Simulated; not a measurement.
**Run report: FeNi, single-point calculation**

System: FeNi (P4/mmm, 2 atoms in the cell).
Method: DFT PBE, scalar-relativistic, plane waves, PAW, spin-polarised.

The structure derives from an entry of the Crystallography Open Database. It belongs to a series of runs on one base structure; here: small parallel starting moments. Figures and captions count atoms from 1; the log counts them from 0 in places.

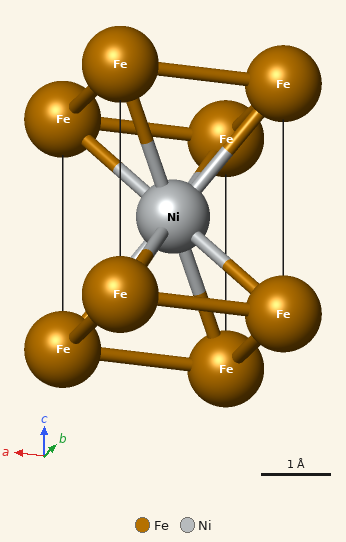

Figure 1. The structure as given in the input (ball-and-stick view of the cell of the calculation, seen at an oblique angle).

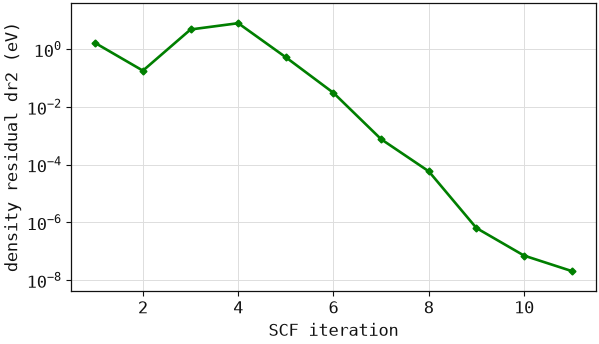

Figure 2. Convergence of the self-consistent field: density residual dr2 against the SCF iteration. The residual comes down, with one marked jump up, by a factor of about 25, at step 3.

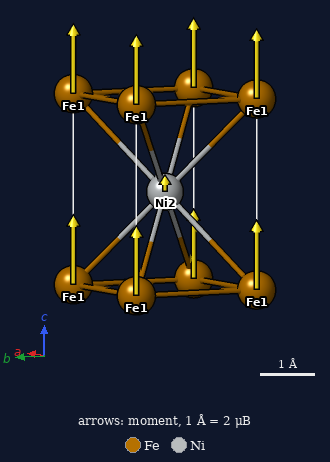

Figure 3. Magnetic moments of the sites as yellow arrows (ball-and-stick view of the cell of the calculation, seen at an oblique angle; atoms are numbered from 1 in the order of the input); small moments hardly show. The run is collinear, so the axis drawn is arbitrary. Site moments: Fe1 (2.67 μB); Ni2 (0.68 μB). They are counted near the atoms and needn't add up to the moment of the cell.

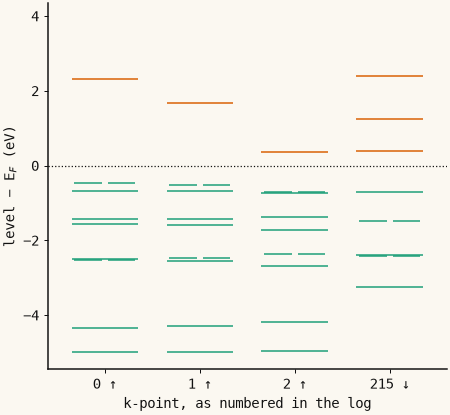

Figure 4. Kohn–Sham levels near the Fermi level (dotted) at the few k-points that the log prints; levels within 0.02 eV of each other stand side by side. The system is metallic on the full mesh.

These pictures come from the run below.

**Input file**
```yaml
crystal:
  lattice:
    - [2.5329988685, 0.0, 0.0]
    - [0.0, 2.5329988685, 0.0]
    - [0.0, 0.0, 3.5819983999]
  atoms:
    - { symbol: Fe, position: [0.0, 0.0, 0.0], spin: 0.5 }
    - { symbol: Ni, position: [0.5, 0.5, 0.5], spin: 0.5 }
basis:
  ecutwfc: 420
  ecutrho_ratio: 4
kpoints:
  mp_grid: { grid: [14, 14, 10] }
hamiltonian:
  xc: pbe
scf:
  occupations: { method: gaussian, width: 0.05 }
output:
  forces: true
  stress: true
  eigenvalues: true
  populations: true
magnetization:
  spin_polarized: true
```

Run as:
```bash
dft run input.yaml --threads 4 --pin off --max-ram 9216MiB --backend cpu --events-out ev --progress --plain --runs-dir out
```

**The program's output**
```
Engine: dft, x86_64-unknown-linux-gnu
Pseudopotentials: kind: paw
Pseudopotential: Fe, paw, valence charge 16, recommended cutoff 420 eV (normal), Fe.paw
Pseudopotential: Ni, paw, valence charge 18, recommended cutoff 420 eV (normal), Ni.paw
Functional definition: PBE
  parameter kappa = 0.804
  parameter beta = 0.06672455060314922
  exchange = pbe_x(kappa = kappa, mu = beta*pi^2/3)
  correlation = pbe_c(beta = beta)
Crystal: 2 atoms, lattice volume = 22.982 Å³
Basis set: ecut = 420 eV, 451 PW (Γ), exchange–correlation on 36×36×48 points (8 copies of the dense FFT grid, shifted against one another)
Bands: 22, of which v1, the nominal top of the filled ones, is band 17 counted from 1 (16 counted from 0)
Symmetry: 16 space group operations
Space group: P4/mmm (ITA 123), of the structure as read, at distance tolerance 2.8e-5 Å
Magnetic group: BNS 123.339 (UNI 999), of the structure as read, at distance tolerance 2.8e-5 Å
k-points: 216 of 1960
Non-local potential: Fe, projectors of the file, l = 0: 3, l = 1: 2, l = 2: 3, l = 3: 1
Non-local potential: Ni, projectors of the file, l = 0: 3, l = 1: 2, l = 2: 3, l = 3: 1
PAW form: soft (Blöchl's): semilocal exchange-correlation on the pseudo side does not see the compensation charge
PAW one-centre angular grid: Fe, 590 points (default); XC on 64 Gauss nodes
PAW one-centre angular grid: Ni, 590 points (default); XC on 64 Gauss nodes
Initial density: superposition of atomic densities (chi_scale 0.1, normalization cell)
Starting moments: Σ|m| = 1 μB on 2 of 2 sites
Initial wavefunctions: pseudopotential atomic-orbital guess
Functional: x = pbe(κ = 0.804, μ = 0.2195149727645171), c = pbe(β = 0.06672455060314922)
SCF iter   1: F=—  HF=-10320.021940 eV  |F-HF|=—  |Δ(HF+E_count)|=         —  Δρ=2.07e-1 (↑1.15e-1 ↓2.07e-1)  dr2=1.65e0  dr2_m=5.31e0  M=2.949 μB ∫|m|=3.036 μB  β_m=0.30  ethr=3.10e-3  ⟨swp⟩=4.7  Hψ=35024  notcnv=0
Mixer restart at iter 1: flushing history
preconditioner: auto → none  [metal: Δε(μ)=0.004 eV  Ē_g=7.173 eV  σ=0.050 eV  W_gap=0.05  n_scr=6 (ndim 8)  ℏωp=32.9 eV  f_vac=0.000  D(μ)=2.63/eV (n_scr^D=36)  sad-step TF]
SCF iter   2: F=—  HF=-10319.478903 eV  |F-HF|=—  |Δ(HF+E_count)|=   5.43e-1  Δρ=1.51e-1 (↑1.29e-1 ↓1.51e-1)  dr2=1.82e-1  dr2_m=4.08e0  M=3.195 μB ∫|m|=3.335 μB  β_m=0.65  ethr=3.10e-3  ⟨swp⟩=2.4  Hψ=16377  notcnv=0  defer=415
SCF iter   3: F=—  HF=-10321.270461 eV  |F-HF|=—  |Δ(HF+E_count)|=    1.79e0  Δρ=1.09e-1 (↑7.52e-2 ↓1.09e-1)  dr2=4.87e0  dr2_m=1.70e-1  M=3.257 μB ∫|m|=3.496 μB  β_m=0.59  ethr=5.36e-4  ⟨swp⟩=4.1  Hψ=24302  notcnv=0  defer=415
SCF iter   4: F=—  HF=-10321.139797 eV  |F-HF|=—  |Δ(HF+E_count)|=   1.31e-1  Δρ=1.13e-1 (↑1.03e-1 ↓1.13e-1)  dr2=8.04e0  dr2_m=3.01e-1  M=3.125 μB ∫|m|=3.388 μB  β_m=0.39  ethr=5.36e-4  ⟨swp⟩=3.9  Hψ=26684  notcnv=0  defer=403
SCF iter   5: F=—  HF=-10320.368941 eV  |F-HF|=—  |Δ(HF+E_count)|=   7.71e-1  Δρ=3.42e-2 (↑2.33e-2 ↓3.42e-2)  dr2=5.29e-1  dr2_m=3.47e-2  M=3.278 μB ∫|m|=3.568 μB  β_m=0.70  ethr=5.36e-4  ⟨swp⟩=3.0  Hψ=23220  notcnv=0  defer=424
SCF iter   6: F=—  HF=-10320.337294 eV  |F-HF|=—  |Δ(HF+E_count)|=   3.16e-2  Δρ=9.59e-3 (↑5.62e-3 ↓9.59e-3)  dr2=3.09e-2  dr2_m=2.24e-3  M=3.272 μB ∫|m|=3.571 μB  β_m=0.84  ethr=5.36e-4  ⟨swp⟩=2.4  Hψ=16142  notcnv=0  defer=414
SCF iter   7: F=—  HF=-10320.337385 eV  |F-HF|=—  |Δ(HF+E_count)|=   9.08e-5  Δρ=1.90e-3 (↑1.80e-3 ↓1.90e-3)  dr2=7.67e-4  dr2_m=4.66e-4  M=3.263 μB ∫|m|=3.566 μB  β_m=0.90  ethr=9.08e-5  ⟨swp⟩=2.0  Hψ=13970  notcnv=0  defer=414
SCF iter   8: F=—  HF=-10320.337465 eV  |F-HF|=—  |Δ(HF+E_count)|=   7.97e-5  Δρ=3.47e-4 (↑2.76e-4 ↓3.47e-4)  dr2=5.91e-5  dr2_m=9.60e-7  M=3.262 μB ∫|m|=3.567 μB  β_m=0.94  ethr=2.26e-6  ⟨swp⟩=2.1  Hψ=13710  notcnv=0  defer=414
SCF iter   9: F=—  HF=-10320.337456 eV  |F-HF|=—  |Δ(HF+E_count)|=   8.75e-6  Δρ=9.94e-5 (↑9.94e-5 ↓9.26e-5)  dr2=6.40e-7  dr2_m=1.67e-6  M=3.262 μB ∫|m|=3.567 μB  β_m=0.90  ethr=1.74e-7  ⟨swp⟩=2.1  Hψ=12437  notcnv=0  defer=414
SCF iter  10: F=—  HF=-10320.337456 eV  |F-HF|=—  |Δ(HF+E_count)|=   6.80e-8  Δρ=2.95e-5 (↑1.63e-5 ↓2.95e-5)  dr2=7.10e-8  dr2_m=9.11e-8  M=3.262 μB ∫|m|=3.567 μB  β_m=0.91  ethr=1.88e-9  ⟨swp⟩=2.1  Hψ=14650  notcnv=0  defer=414
SCF iter  11: F=-10320.337456 eV  HF=-10320.337456 eV  |F-HF|=2.17e-8  |Δ(HF+E_count)|=   6.22e-9  Δρ=7.70e-6 (↑4.75e-6 ↓7.70e-6)  dr2=2.07e-8  dr2_m=8.29e-10  M=3.262 μB ∫|m|=3.567 μB  ethr=2.09e-10  ⟨swp⟩=5.4  Hψ=38198  notcnv=0
SCF 1 converged in 11 iterations: F = -10320.337456 eV  dr2 = 2.07e-8
  greatest PAW one-centre occupation: 1.002 electrons in one spin orbital (limit 2), on the Fe atom at site 0 (counted from 0), in its partial waves of l = 1
SCF converged after 11 iterations
Magnetization: 3.2620 μB (18.6310 up, 15.3690 down)
Absolute magnetization: 3.5677 μB (∫|ρ↑−ρ↓|, with the PAW one-centre terms)
Spin contamination: 0.0863 ħ² per cell (⟨S²⟩ above its minimum at these occupations)
Per-site moments (μB) at R_I (Å): [(2.674096377114916, 1.0448324347934106), (0.6811033783688225, 1.0448324347934106)]
Free energy (F): -10320.337456 eV
Harris-Foulkes:  -10320.337456 eV  (|F-HF|=2.17e-8)
Internal energy: -10320.336010 eV  (E = F + TS)
E sigma→0 (E₀):  -10320.336733 eV
Entropy (-TS):   -0.001446 eV (-0.723 meV/atom)
Fermi energy:    17.792423 eV
--- Per-component energies (eV) ---
  E_band       = -518.105818
  E_kinetic    = 630.311089
  E_local      = -5624.756477  (includes V_loc(G=0)·N_el)
  E_nonlocal   = 855.026055
  E_hartree    = 2352.967254
  E_xc         = -202.069202
  E_vxc        = -260.304548  (∫ρ·V_xc dr)
  E_paw        = -2996.347425  (= ΣΔE_a)
  E_vpaw       = -824.317258  (= ΣTr[D̂ρ^β])
  E_aug_tail   = 0.001262  (compensation charges beyond the density's cutoff)
  E_ewald      = -5335.468567
  E_smearing   = -0.001446  (= −TS)
  E_closure    = 0.000000  (closes the sum)
  Σ components = -10320.337456   (vs F -10320.337456, Δ=0.00e0)
--- Forces (eV/Å), atoms counted from 1 ---
  atom   1  Fe    -0.00000000    -0.00000000     0.00000000
  atom   2  Ni     0.00000000     0.00000000     0.00000000
  max |Σ_I F_I| component: 5.92e-31 eV/Å
--- Stress (GPa, compression-positive) ---
       -3.253763       0.000000       0.000000
        0.000000      -3.253763       0.000000
        0.000000       0.000000      -2.453474
  P = ⅓ Tr σ = -2.9870 GPa (-29.870 kbar)
--- Band table (eV; the first three rows and the last of 432) ---
  k-point 0 ↑: bands = ["-85.9000", "-70.6695", "-46.2950", "-46.2178", "-46.2178", "-36.8336", "-36.5310", "-36.5310", "9.0014", "12.7949", "13.4555", "15.2695", "15.2695", "15.2934", "16.2373", "16.3587", "17.1181", "17.3398", "17.3398", "20.1086", "26.8351", "32.0114"]
  k-point 1 ↑: bands = ["-85.9000", "-70.6696", "-46.2950", "-46.2178", "-46.2178", "-36.8342", "-36.5310", "-36.5310", "9.1292", "12.8146", "13.4961", "15.2446", "15.3075", "15.3075", "16.1929", "16.3759", "17.0997", "17.2708", "17.2708", "19.4676", "27.6781", "32.2112"]
  k-point 2 ↑: bands = ["-85.9000", "-70.6696", "-46.2950", "-46.2177", "-46.2177", "-36.8357", "-36.5311", "-36.5311", "9.5063", "12.8463", "13.6147", "15.1047", "15.4203", "15.4203", "16.0678", "16.4258", "17.0466", "17.0784", "17.0784", "18.1431", "29.6201", "32.7937"]
  k-point 215 ↓: bands = ["-84.9542", "-67.5155", "-45.4087", "-45.4087", "-45.3653", "-33.7389", "-33.7389", "-33.6688", "14.5372", "15.3685", "15.3685", "15.4052", "16.3068", "16.3068", "17.0788", "18.1954", "19.0490", "20.1974", "25.8898", "25.8898", "26.0071", "26.0071"]
--- Löwdin populations: 2 sites ---
  site symbol       q [e]    m [muB]
     0     Fe     15.7684     2.7178
     1     Ni     17.7759     0.6650
  spilling = 0.013404 (of n_electrons = 34.000000)
```

**File populations.tsv**
```
# site	symbol	l	j	q_up	q_dn
# orbitals = lowdin
# n_electrons = 34.000000
# spilling = 0.013404
0	Fe	0_3S	-	0.994068	0.994564
0	Fe	0_4S	-	0.466133	0.491709
0	Fe	1_3P	-	2.998690	2.998400
0	Fe	2_3D	-	4.784211	2.040635
1	Ni	0_3S	-	0.997832	0.997837
1	Ni	0_4S	-	0.451682	0.502558
1	Ni	1_3P	-	2.999103	2.998943
1	Ni	2_3D	-	4.771817	4.056099
```

**Summary**

| quantity | value |
| --- | --- |
| outcome | converged |
| space group (tolerance 0.01 Å) | P4/mmm (123) |
| electrons treated | 34 |
| free energy | −10320.3375 eV |
| Fermi energy | 17.792 eV |
| gap on the k-point mesh | none (metallic) |
| net moment of the cell | 3.26 μB |
| integrated absolute moment | 3.57 μB |
| pressure | −2.99 GPa |
| largest force (length of the vector) | under 0.001 eV/Å |
| hardware | 4 threads of Intel Xeon (Granite Rapids), 64 GiB of memory available, shared host |
| wall time | 3.7 s (CPU time 13 s) |
| peak memory | 0.55 GiB |
